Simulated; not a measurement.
```xyz
4
Lattice="4.0876 0.0000 0.0000 -2.0438 3.5400 0.0000 0.0000 0.0000 6.5912" Properties=species:S:1:pos:R:3 pbc="T T T"
Mn    2.0438    1.1800    3.3087
Mn    0.0000    2.3600    0.0131
S     0.0000    2.3600    4.1065
S     2.0438    1.1800    0.8109
```

Space group P6₃mc; a structure from a database of computed crystals, not necessarily the ambient phase; the SCF solution may not be the lowest one; the program warned that another magnetic order may lie lower; spin-polarised.

Level of theory: the program Kohn-Sham DFT of a periodic cell, PBE, DFT+U, built-in PAW.

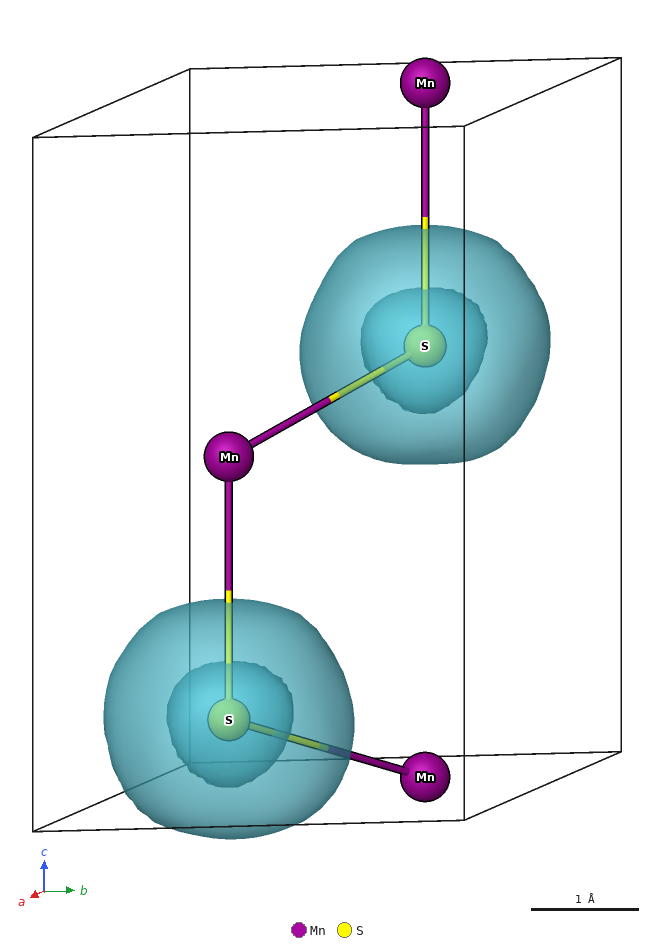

MnS. Isosurface of the electron localisation function at 0.75 (cyan), seen slightly off an axis. Only the valence region is drawn (cores and ρ < 0.01 e/Å³ removed). Sticks mark near contacts.

Question: Where are the electrons localised?

Answer: At this value the surface marks out two regions wrapped around S (the valence shell of each), counted in one cell of 4 atoms. Any copies at cell faces, edges or corners count once. Profiles from the grid: Mn–S (2.49 Å): the ELF peaks at about 0.90 in the valence shell of S, 0.8 Å from its nucleus, and is about 0.50 at the midpoint.

Cost: the PBE+U cell relaxation behind this (4 atoms in its input) took 51 s on 2 threads of Arm Neoverse V1, with a peak memory of 0.47 GiB. Command: `dft run input.yaml --threads 2 --pin off --max-ram 5120MiB --backend cpu --events-out ev --progress --plain --runs-dir out`. The host was shared, and the program was a development build.
